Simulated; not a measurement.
Single-point calculation, with input and output: CdTe

System: CdTe (F-43m, 2 atoms in the cell).
Method: DFT PBEsol, scalar-relativistic, plane waves, PAW, no spin polarisation.

The structure derives from a Materials Project entry.

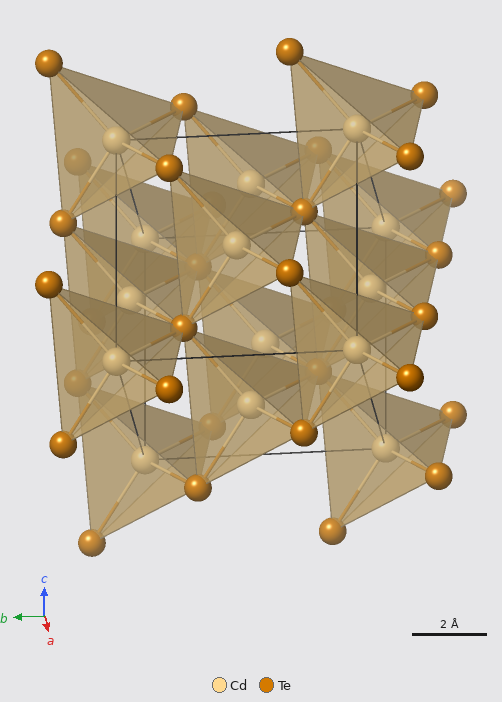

Figure 1. The structure as given in the input (polyhedral view of the cell 4 times as large as that of the calculation, set on its symmetry axes, seen at an oblique angle; polyhedra are completed across the faces of the cell).

Input:
```yaml
crystal:
  lattice:
    - [0.0, 3.2821135562, 3.2821135562]
    - [3.2821135562, 0.0, 3.2821135562]
    - [3.2821135562, 3.2821135562, 0.0]
  atoms:
    - { symbol: Cd, position: [0.0, 0.0, 0.0] }
    - { symbol: Te, position: [0.25, 0.25, 0.25] }
basis:
  ecutwfc: 420
kpoints:
  mp_grid: { grid: [6, 6, 6] }
hamiltonian:
  xc: pbesol
scf:
  occupations: { method: gaussian, width: 0.1 }
output:
  forces: true
  stress: true
  eigenvalues: true
```

Machine: 8 threads of Arm Neoverse V2, 112 GiB of memory available, shared host.

Command:
```bash
dft run input.yaml --threads 8 --pin off --max-ram 16384MiB --backend cpu --events-out ev --progress --plain --runs-dir out
```

The program's output:
```
Engine: dft, aarch64-unknown-linux-gnu
Pseudopotentials: kind: paw
Pseudopotential: Cd, paw, valence charge 20, recommended cutoff 420 eV (normal), Cd.paw
Pseudopotential: Te, paw, valence charge 16, recommended cutoff 420 eV (normal), Te.paw
Functional definition: PBEsol
  exchange = pbesol_x
  correlation = pbesol_c
Crystal: 2 atoms, lattice volume = 70.712 Å³
Basis set: ecut = 420 eV, 1411 PW (Γ), exchange–correlation on 64×64×64 points (8 copies of the dense FFT grid, shifted against one another)
Bands: 22, of which v1, the nominal top of the filled ones, is band 18 counted from 1 (17 counted from 0)
Symmetry: 24 space group operations
Space group: F-43m (ITA 216), of the structure as read, at distance tolerance 4.1e-5 Å
k-points: 16 of 216 (time reversal used)
Non-local potential: Cd, projectors of the file, l = 0: 3, l = 1: 2, l = 2: 2, l = 3: 1
Non-local potential: Te, projectors of the file, l = 0: 2, l = 1: 2, l = 2: 2, l = 3: 2
PAW form: soft (Blöchl's): semilocal exchange-correlation on the pseudo side does not see the compensation charge
PAW frozen core: Cd, regenerated for the run's functional, and the local potential with it (the file was generated under x = pbe(κ = 0.804, μ = 0.2195149727645171), c = pbe(β = 0.06672455060314922))
PAW frozen core: Te, regenerated for the run's functional, and the local potential with it (the file was generated under x = pbe(κ = 0.804, μ = 0.2195149727645171), c = pbe(β = 0.06672455060314922))
PAW one-centre angular grid: Cd, 590 points (default); XC on 64 Gauss nodes
PAW one-centre angular grid: Te, 590 points (default); XC on 64 Gauss nodes
Initial density: superposition of atomic densities (neutral atoms: chi_scale 0, normalization atom), corrected by the library's trained network
Initial wavefunctions: pseudopotential atomic-orbital guess
Functional: x = pbesol(κ = 0.804, μ = 0.12345679012345678), c = pbesol(β = 0.046)
SCF iter   1: F=—  HF=-15086.331279 eV  |F-HF|=—  |Δ(HF+E_count)|=         —  Δρ=3.76e-3  dr2=1.31e-2  ethr=1.77e-3  ⟨swp⟩=5.7  Hψ=1613  notcnv=0
preconditioner: auto → none  [insulator: Δε(μ)=0.517 eV  Ē_g=11.138 eV  σ=0.100 eV  W_gap=1.00  n_scr=14 (ndim 8)  ℏωp=18.7 eV  f_vac=0.200  D(μ)=0.00/eV (n_scr^D=0)  ε∞_Penn≈3.8]
SCF iter   2: F=—  HF=-15086.327154 eV  |F-HF|=—  |Δ(HF+E_count)|=   4.12e-3  Δρ=8.55e-4  dr2=2.69e-4  ethr=3.63e-5  ⟨swp⟩=2.1  Hψ=652  notcnv=0
SCF iter   3: F=—  HF=-15086.327364 eV  |F-HF|=—  |Δ(HF+E_count)|=   2.10e-4  Δρ=4.06e-4  dr2=7.08e-5  ethr=7.48e-7  ⟨swp⟩=2.6  Hψ=490  notcnv=0
SCF iter   4: F=—  HF=-15086.327425 eV  |F-HF|=—  |Δ(HF+E_count)|=   6.13e-5  Δρ=1.63e-4  dr2=2.15e-5  ethr=1.97e-7  ⟨swp⟩=2.9  Hψ=553  notcnv=0
SCF iter   5: F=—  HF=-15086.327418 eV  |F-HF|=—  |Δ(HF+E_count)|=   7.18e-6  Δρ=2.46e-5  dr2=2.38e-7  ethr=5.98e-8  ⟨swp⟩=2.0  Hψ=480  notcnv=0
SCF iter   6: F=-15086.327418 eV  HF=-15086.327419 eV  |F-HF|=1.45e-7  |Δ(HF+E_count)|=   3.51e-7  Δρ=1.51e-5  dr2=9.67e-8  ethr=2.78e-10  ⟨swp⟩=6.9  Hψ=1725  notcnv=0
SCF 1 converged in 6 iterations: F = -15086.327418 eV  dr2 = 9.67e-8
  greatest PAW one-centre occupation: 1.000 electrons in one spin orbital (limit 2), on the Cd atom at site 0 (counted from 0), in its partial waves of l = 0
SCF converged after 6 iterations
Free energy (F): -15086.327418 eV
Harris-Foulkes:  -15086.327419 eV  (|F-HF|=1.45e-7)
Internal energy: -15086.327418 eV  (E = F + TS)
E sigma→0 (E₀):  -15086.327418 eV
Entropy (-TS):   -0.000001 eV (-0.000 meV/atom)
Fermi energy:    7.077620 eV
--- Per-component energies (eV) ---
  E_band       = -808.996115
  E_kinetic    = 685.064543
  E_local      = -5506.052117  (includes V_loc(G=0)·N_el)
  E_nonlocal   = -271.161205
  E_hartree    = 2764.124743
  E_xc         = -298.150401
  E_vxc        = -324.332466  (∫ρ·V_xc dr)
  E_paw        = -8599.041382  (= ΣΔE_a)
  E_vpaw       = -920.752293  (= ΣTr[D̂ρ^β])
  E_aug_tail   = -0.000172  (compensation charges beyond the density's cutoff)
  E_ewald      = -3861.828201
  E_core_change = 0.716775  (= ΣΔE_core)
  E_smearing   = -0.000001  (= −TS)
  E_closure    = -0.000000  (closes the sum)
  Σ components = -15086.327418   (vs F -15086.327418, Δ=0.00e0)
--- Forces (eV/Å), atoms counted from 1 ---
  atom   1  Cd     0.00000000    -0.00000000    -0.00000000
  atom   2  Te    -0.00000000     0.00000000    -0.00000000
  max |Σ_I F_I| component: 1.30e-16 eV/Å
--- Stress (GPa, compression-positive) ---
       -1.298261      -0.000000      -0.000000
       -0.000000      -1.298261       0.000000
       -0.000000       0.000000      -1.298261
  P = ⅓ Tr σ = -1.2983 GPa (-12.983 kbar)
--- Band table (eV; the first three rows and the last of 16) ---
  k-point 0: bands = ["-95.1058", "-56.1983", "-56.1983", "-56.1983", "-29.1052", "-29.1052", "-29.1052", "-29.0982", "-29.0982", "-4.2075", "-1.3315", "-1.3315", "-1.3315", "-1.0941", "-1.0941", "6.7947", "6.7947", "6.7947", "7.3416", "11.3822", "11.3822", "11.3822"]
  k-point 1: bands = ["-95.1058", "-56.1984", "-56.1983", "-56.1983", "-29.1052", "-29.1052", "-29.1052", "-29.0982", "-29.0982", "-4.1146", "-1.3145", "-1.3145", "-1.2534", "-1.0952", "-1.0952", "5.0721", "6.5822", "6.5822", "8.4832", "11.4252", "11.7052", "11.7052"]
  k-point 2: bands = ["-95.1058", "-56.1984", "-56.1983", "-56.1983", "-29.1053", "-29.1050", "-29.1050", "-29.0981", "-29.0981", "-3.9284", "-1.2853", "-1.2853", "-1.0916", "-1.0916", "-0.9985", "3.3278", "6.2246", "6.2246", "8.5953", "11.9870", "11.9870", "12.8390"]
  k-point 15: bands = ["-95.1058", "-56.1984", "-56.1984", "-56.1984", "-29.1054", "-29.1050", "-29.1047", "-29.0982", "-29.0979", "-3.7243", "-1.2118", "-1.2110", "-1.1368", "-1.0824", "-0.6015", "2.7225", "4.7034", "4.8002", "10.3900", "10.5251", "13.3293", "13.6411"]
```

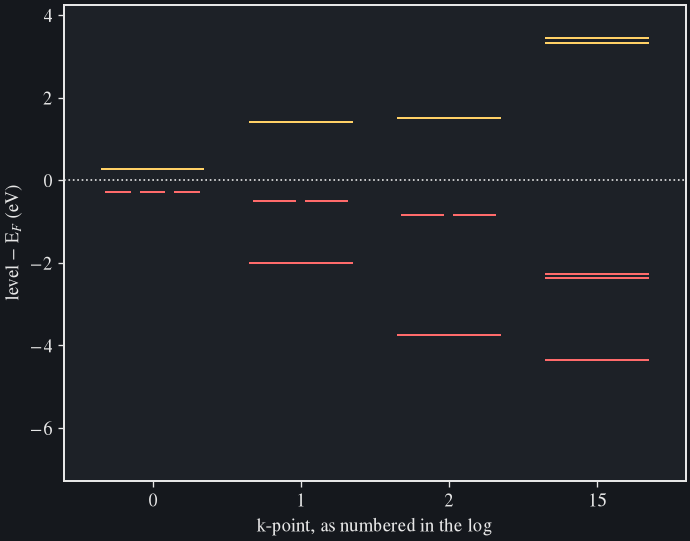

Figure 2. Kohn–Sham levels near the Fermi level (dotted) at the few k-points that the log prints; levels within 0.02 eV of each other stand side by side. Among these points the highest filled and lowest empty levels are 0.55 eV apart, which is the gap on the mesh.

Summary:

```csv
quantity,value
outcome,converged
space group (tolerance 0.01 Å),F-43m (216)
electrons treated,36
free energy,−15086.3274 eV
Fermi energy,7.078 eV
gap on the k-point mesh,0.55 eV
pressure,−1.30 GPa
largest force (length of the vector),under 0.001 eV/Å
wall time,0.75 s (CPU time 3.2 s)
peak memory,0.37 GiB
```
